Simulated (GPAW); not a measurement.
# CaS (Oldhamite): one start, several treatments of the self-energy

Wanted: the gap of CaS (Oldhamite) under several approximations, with cost.

Calculated with GPAW 26.7.0; LDA and many-body steps on it, plane waves.

The database entry behind the starting cell differs from later determinations by our own check (0.1 to 0.3 % short, probably kX units), so it need not match the best structure at ambient conditions.

**1. Starting point**

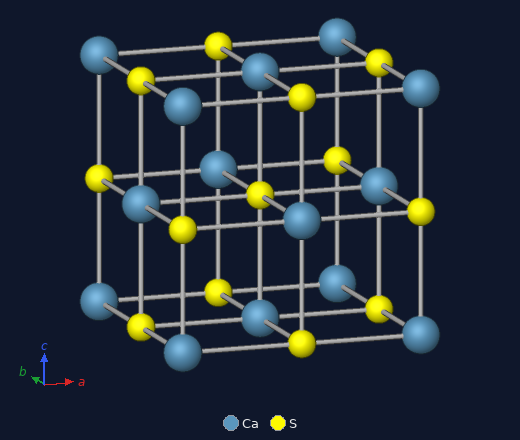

The starting structure, seen slightly off an axis (calcium blue, sulfur yellow). This picture shows the conventional cell, with its axes. Some periodic images of atoms are drawn too.

As a file:

```
Ca S
1.0
     0.00000    2.84300    2.84300
     2.84300    0.00000    2.84300
     2.84300    2.84300    0.00000
Ca S
1 1
Direct
  0.00000 0.00000 0.00000
  0.50000 0.50000 0.50000
```

The cell and positions come from the Crystallography Open Database and are kept as given unless a step says otherwise.

**2. Empty states on the mesh, 4×4×4 mesh, 155 bands**

This step: GPAW 26.7.0; DFT, LDA, plane waves, PAW.

The sums over transitions need many empty states on a uniform mesh; this step solves for them.

Contents of run.py:

```python
import json
import numpy as np
from gpaw.mpi import world
from gpaw import GPAW

calc = GPAW('gs.gpw').fixed_density(kpts={'size': (4, 4, 4), 'gamma': True},
    parallel={'domain': 1, 'band': 1},
    txt='nscf.txt')
calc.diagonalize_full_hamiltonian(nbands=155)
calc.write('full.gpw', mode='all')
res = {}
kpts = calc.get_ibz_k_points()
res['kpts'] = kpts
res['eigenvalues'] = [calc.get_eigenvalues(kpt=k) for k in range(len(kpts))]
res['n_electrons'] = calc.get_number_of_electrons()

if world.rank == 0:
    with open('result.json', 'w') as f:
        json.dump(res, f, default=lambda x: x.tolist())
```

Run with:

```
$ mpirun -n 4 gpaw python run.py
```

Numbers of over 12 decimals in the logs are rounded to 6 here.

The program printed:

```text
Diagonalizing LCAO Hamiltonian
Converting LCAO to pw mode
convergence criteria:
- Maximum integral of absolute [eigenst]ate change: 4e-08 eV^2 / valence electron
maximum number of iterations: 100

SCF iterations
|iter     |     time |      energy | eigst |  dens |
|iter:   1|  |             | +2.08 |       |
|iter:   2|  |             | +0.73 |       |
|iter:   3|  |             | +0.03 |       |
[...]
|iter:  10|  |             | -6.26 |       |
|iter:  11|  |             | -7.11 |       |
|iter:  12|  |             | -7.71c|       |
SCF steps: 12
  __  _  _
 | _ |_)|_||  |
 |__||  | ||/\| - 26.7.0

Input parameters:
  mode=PW(ecut=450.000000),
  convergence={'density': 1e-06, 'bands': -3},
  gpts=array([20, 20, 20]),
  kpts=MonkhorstPack(size=(4, 4, 4), gamma=True),
  maxiter=100,
  nbands=15,
  occupations=Occupations(name='fermi-dirac', width=0.001, fixmagmom=False),
  parallel={'domain': 1, 'band': 1},
  xc=XC(name='LDA')
Matrix size: 998x998
# Writing to full.gpw (mode='all')
  [... matrices ...]

timing:  # [seconds]
  Total: 2.209  # ━━━━━━━━━━━━━━━━━━━━━━━━━━━━━━━━━━━━━━━━━━━━━━━━━━━━━━━━━━━
```

Wall time 4.8 s (4 MPI ranks of Arm Neoverse V2, shared host); peak memory 0.99 GiB; 19 s of CPU time.

This step gave:

```yaml
gap: 2.164 eV
k_of_the_valence_top: 0, 0, 0
k_of_the_conduction_bottom: 0.5, 0.5, 0
least_direct_gap: 2.991 eV
k_points_computed: 8
lowest_point_of_the_top_converged_band_above_the_valence_top: 114.3931 eV
```

On this mesh the gap is 2.164 eV.

**3. G0W0, Godby-Needs plasmon pole**

G0W0 replaces the xc potential by the self-energy, built once from these orbitals. Only a window of levels is corrected, while the sums run over the empty bands that the input names.

This step: G0W0 with a vertex from the rALDA kernel on LDA, plane waves, PAW.

Contents of run.py:

```python
import json
import numpy as np
from gpaw.mpi import world
from gpaw.response.g0w0 import G0W0

gw = G0W0('full.gpw',
    filename='gw',
    kpts=[0, 5],
    bands=(6, 10),
    ecut=125,
    nbands=145,
    integrate_gamma='WS',
    ppa=True,
    xc='rALDA',
    fxc_mode=None,
    fxc_modes=['GWP', 'GWS', 'GWG'],
    do_GW_too=True)
gw.calculate()
res = {mode: {k: v for k, v in r.items() if k != 'sigma_eskwn'}
       for mode, r in gw.all_results.items()}

if world.rank == 0:
    with open('result.json', 'w') as f:
        json.dump(res, f, default=lambda x: x.tolist())
```

Run with:

```
$ mpirun -n 4 gpaw python run.py
```

The program printed:

```text
Using integrator: PointIntegrator
FrequencyGridDescriptor(from 0.000+0.000j to 0.000+27.211j eV, 2 points)
Nonperiodic BCs:  [False False False]
Using integrator: PointIntegrator
FrequencyGridDescriptor(from 0.000+0.000j to 0.000+27.211j eV, 2 points)
Nonperiodic BCs:  [False False False]
  ___  _ _ _
 |   || | | |
 | | || | | |
 |__ ||_____|
 |___|

BZ k-points: Symmetries present (total): 48

  [... matrices ...]
64 k-points: 4 x 4 x 4 Monkhorst-Pack grid + [1/8,1/8,1/8]
8 k-points in the irreducible part of the Brillouin zone
       k-points in crystal coordinates                weights
   0:     0.00000000    0.00000000    0.00000000          1/64
   1:     0.25000000    0.25000000    0.00000000          6/64
   2:     0.25000000    0.25000000    0.25000000          8/64
   3:     0.50000000    0.25000000   -0.25000000          6/64
   4:     0.50000000    0.25000000    0.25000000         12/64
   5:     0.50000000    0.50000000    0.00000000          3/64
   6:     0.50000000    0.50000000    0.25000000         24/64
   7:     0.50000000    0.50000000    0.50000000          4/64

Distributing spins, k-points and bands (1 x 2 x 4) over 4 processes
Number of blocks: 1

Quasi particle states:
k-points (IBZ indices): [0, 5]
Band range: (6, 10)
  [... matrices ...]
Computational parameters:
Plane wave cut-off: 125 eV
Number of bands: 145
Coulomb cutoff: None
Broadening: 0.1 eV

fxc modes: GW, GWG, GWP, GWS
Kernel: rALDA
Using Godby-Needs plasmon-pole approximation:
  Fitting energy: i*E0, E0 = 1.000 Hartree
Summing all q:

Calculating screened Coulomb potential
No Coulomb truncation
FrequencyGridDescriptor(from 0.000+0.000j to 0.000+27.211j eV, 2 points)
Removing empty qpoint cache files...

Calculating chi0 body with:
    Ground state adapter containing:
    Number of spins: 1
    Number of kpoints: 64
    Number of irreducible kpoints: 8
    Number of completely occupied states: 8
    Number of partially occupied states: 8
    Occupied states memory: 0.9765625 M / cpu

    Linear response parametrization:
    q_c: [0.0, 0.0, 0.0]
    Number of frequency points: 2
    Planewave cutoff: 125.0
    Number of bands: 145
    Number of planewaves: 137
    Broadening (eta): 1e-06
    comm.size: 4
    kncomm.size: 4
    blockcomm.size: 1

    Memory estimate of potentially large arrays:
        chi0_wGG: 0.572784 M / cpu
Integrating chi0 body.

Symmetries of q_c:
    Direct symmetries (Uq -> q): 48
    Indirect symmetries (TUq -> q): 0
In total 48 allowed symmetries.

  [... matrices ...]
8 groups of equivalent kpoints. 87.5% reduction.

Integral kind: response function
Integrating chi0 head and wings.

Symmetries of q_c:
    Direct symmetries (Uq -> q): 48
    Indirect symmetries (TUq -> q): 0
In total 48 allowed symmetries.

  [... matrices ...]
8 groups of equivalent kpoints. 87.5% reduction.

Integral kind: response function wings
Calculating rALDA kernel at 125.0 eV cutoff
q point 0 complete
q point 1 complete
q point 2 complete
q point 3 complete
q point 4 complete
q point 5 complete
q point 6 complete
q point 7 complete

Calculating chi0 body with:
    Ground state adapter containing:
    Number of spins: 1
    Number of kpoints: 64
[... the further q-points ...]

Results:
f:      Occupation numbers
eps:     KS-eigenvalues [eV]
vxc:     KS vxc [eV]
exx:     Exact exchange [eV]
sigma:   Self-energies [eV]
dsigma:  Self-energy derivatives
Z:       Renormalization factors
qp:      QP-energies [eV]

k-point 0 (0): (0.000, 0.000, 0.000)                GWP
band       f     eps     vxc     exx   sigma  dsigma       Z      qp
                                                                  GWP
   6   1.000   4.006 -15.356 -18.073   1.707  -0.292   0.774   3.224
   7   1.000   4.006 -15.356 -18.073   1.707  -0.292   0.774   3.224
   8   0.000   7.909 -11.714  -6.876  -4.221  -0.236   0.809   8.408
   9   0.000   7.982 -13.344  -6.754  -4.644  -0.244   0.804   9.546
                                                                  GWS
   6   1.000   4.006 -15.356 -18.073   2.102  -0.247   0.802   3.513
   7   1.000   4.006 -15.356 -18.073   2.102  -0.247   0.802   3.513
[...]
GWG
[...]
GW
[...]
k-point 1 (5): (0.500, 0.500, 0.000)                GWP
band       f     eps     vxc     exx   sigma  dsigma       Z      qp
                                                                  GWP
[...]
GWS
[...]
GWG
[...]
GW
[...]
7   1.000   3.179 -14.695 -17.791   1.966  -0.277   0.783   2.295
   8   0.000   6.170 -11.115  -5.825  -3.858  -0.218   0.821   7.345
   9   0.000   9.458 -16.464  -8.969  -4.650  -0.238   0.808  11.756
```

The job ended after 99 s (4 MPI ranks; peak memory 2.3 GiB).

This step gave:

- gap with the vertex in the polarisability: 3.979 eV
- gap with the vertex in the self-energy: 4.302 eV
- gap with the vertex in both: 4.169 eV
- G0W0 gap on the points computed: 4.126 eV
- least direct G0W0 gap on the computed points: 5.050 eV
- Z at the valence top: 0.7854
- Z at the conduction bottom: 0.8208
- starting gap on the mesh: 2.164 eV
- k of the valence top: 0, 0, 0
- k of the conduction bottom: 0.5, 0.5, 0

The gap on the mesh goes from 2.16 eV to 4.13 eV, a correction of +1.96 eV.

**4. G0W0 with rALDA vertex**

Changes to run.py since step 3:

```diff
@@ -9,4 +9,4 @@
     bands=(6, 10),
-    ecut=125,
-    nbands=145,
+    ecut=75,
+    nbands=67,
     integrate_gamma='WS',
@@ -14,5 +14,3 @@
     xc='rALDA',
-    fxc_mode=None,
-    fxc_modes=['GWP', 'GWS', 'GWG'],
-    do_GW_too=True)
+    fxc_mode='GWG')
 gw.calculate()
```

Run with:

```
$ mpirun -n 4 gpaw python run.py
```

The program printed:

```text
Using integrator: PointIntegrator
FrequencyGridDescriptor(from 0.000+0.000j to 0.000+27.211j eV, 2 points)
Nonperiodic BCs:  [False False False]
Using integrator: PointIntegrator
FrequencyGridDescriptor(from 0.000+0.000j to 0.000+27.211j eV, 2 points)
Nonperiodic BCs:  [False False False]
  ___  _ _ _
 |   || | | |
 | | || | | |
 |__ ||_____|
 |___|

BZ k-points: Symmetries present (total): 48

  [... matrices ...]
64 k-points: 4 x 4 x 4 Monkhorst-Pack grid + [1/8,1/8,1/8]
8 k-points in the irreducible part of the Brillouin zone
       k-points in crystal coordinates                weights
   0:     0.00000000    0.00000000    0.00000000          1/64
   1:     0.25000000    0.25000000    0.00000000          6/64
   2:     0.25000000    0.25000000    0.25000000          8/64
[...]
6:     0.50000000    0.50000000    0.25000000         24/64
   7:     0.50000000    0.50000000    0.50000000          4/64

Distributing spins, k-points and bands (1 x 2 x 4) over 4 processes
Number of blocks: 1

Quasi particle states:
k-points (IBZ indices): [0, 5]
Band range: (6, 10)
  [... matrices ...]
Computational parameters:
Plane wave cut-off: 75 eV
Number of bands: 67
Coulomb cutoff: None
Broadening: 0.1 eV

fxc modes: GWG
Kernel: rALDA
Using Godby-Needs plasmon-pole approximation:
  Fitting energy: i*E0, E0 = 1.000 Hartree
Summing all q:

Calculating screened Coulomb potential
No Coulomb truncation
FrequencyGridDescriptor(from 0.000+0.000j to 0.000+27.211j eV, 2 points)
Removing empty qpoint cache files...

Calculating chi0 body with:
    Ground state adapter containing:
    Number of spins: 1
    Number of kpoints: 64
    Number of irreducible kpoints: 8
    Number of completely occupied states: 8
    Number of partially occupied states: 8
[...]
Number of frequency points: 2
    Planewave cutoff: 75.0
    Number of bands: 67
    Number of planewaves: 65
    Broadening (eta): 1e-06
    comm.size: 4
    kncomm.size: 4
    blockcomm.size: 1

    Memory estimate of potentially large arrays:
        chi0_wGG: 0.128937 M / cpu
Integrating chi0 body.

Symmetries of q_c:
    Direct symmetries (Uq -> q): 48
    Indirect symmetries (TUq -> q): 0
In total 48 allowed symmetries.

  [... matrices ...]
8 groups of equivalent kpoints. 87.5% reduction.

Integral kind: response function
Integrating chi0 head and wings.

Symmetries of q_c:
    Direct symmetries (Uq -> q): 48
    Indirect symmetries (TUq -> q): 0
In total 48 allowed symmetries.

  [... matrices ...]
8 groups of equivalent kpoints. 87.5% reduction.

Integral kind: response function wings
Calculating rALDA kernel at 75.0 eV cutoff
q point 0 complete
q point 1 complete
q point 2 complete
[...]
q point 6 complete
q point 7 complete

Calculating chi0 body with:
    Ground state adapter containing:
    Number of spins: 1
    Number of kpoints: 64
    Number of irreducible kpoints: 8
[... the further q-points ...]

Results:
f:      Occupation numbers
eps:     KS-eigenvalues [eV]
vxc:     KS vxc [eV]
exx:     Exact exchange [eV]
sigma:   Self-energies [eV]
dsigma:  Self-energy derivatives
Z:       Renormalization factors
qp:      QP-energies [eV]

k-point 0 (0): (0.000, 0.000, 0.000)                GWG
band       f     eps     vxc     exx   sigma  dsigma       Z      qp
                                                                  GWG
   6   1.000   4.006 -15.356 -18.073   2.301  -0.256   0.796   3.675
   7   1.000   4.006 -15.356 -18.073   2.301  -0.256   0.796   3.675
   8   0.000   7.909 -11.714  -6.876  -3.472  -0.198   0.835   9.048
[...]
k-point 1 (5): (0.500, 0.500, 0.000)                GWG
band       f     eps     vxc     exx   sigma  dsigma       Z      qp
                                                                  GWG
[...]
8   0.000   6.170 -11.115  -5.825  -3.393  -0.203   0.831   7.747
   9   0.000   9.458 -16.464  -8.969  -4.265  -0.231   0.813  12.084
```

Wall time 18 s (4 MPI ranks); peak memory 1.6 GiB.

Numbers from this step:

- quasiparticle gap on the points computed: 4.072 eV
- least direct quasiparticle gap on the computed points: 4.995 eV
- Z at the valence top: 0.7962
- Z at the conduction bottom: 0.8311
- starting gap on the mesh: 2.164 eV
- k of the valence top: 0, 0, 0
- k of the conduction bottom: 0.5, 0.5, 0

Against G0W0 in GPAW (4×4×4 mesh, 145 bands, screening to 125 eV, Godby-Needs plasmon pole), the gap moves by −0.054 eV.

**5. The runs together**

Times are wall times on 4 MPI ranks of Arm Neoverse V2, shared host, good to a factor of about two.

```
                           run   mesh  bands  screening cutoff (eV)  DFT gap (eV)  gap on the mesh (eV)  direct (eV)  time
G0W0, Godby-Needs plasmon pole  4×4×4    145                    125         2.164                 4.126        5.050  99 s
        G0W0 with rALDA vertex  4×4×4     67                     75         2.164                 4.072        4.995  18 s
```

**6. Summary of results**

```json
{
 "G0W0, Godby-Needs plasmon pole": "4.126 eV",
 "G0W0 with rALDA vertex": "4.072 eV",
 "known limits": "not at the basis limit; coarse k mesh"
}
```

What this shows: G0W0 with rALDA vertex: −0.054 eV against G0W0, Godby-Needs plasmon pole, at other bands or cutoff, so not like for like. With the rALDA kernel as a vertex the gap is 3.98 eV (in the polarisability), 4.30 eV (in the self-energy) and 4.17 eV (in both), against 4.13 eV without. Bands and cutoff are finite, so the gap is not at the basis limit. The miss can reach some tenths of an eV and take either sign; the mesh is an error of its own. These stock PAW sets were not made for GW. In the G0W0 runs levels were corrected at 2 k points alone, so a gap called «on the mesh» is the least over those, and an edge elsewhere would be missed. The 4×4×4 mesh is coarse for this cell, which bears on the long-range parts of exchange and screening.

[Paths, hosts, dates, memory and timing lines, banners, echoed tables and standing remarks are left out of the program output.]

[Logs are printed without paths, hosts, clocks, repeated set-up lines and the standing remarks that a program may print on its own settings, such as how far it seeks lower states.]

[Runs of the session that timed out or met a known fault of the program may be left out.]

[Hosts, paths, dates, database ids (printed as entryN), source tags and the programs' standing remarks are cut or masked in the printed files.]
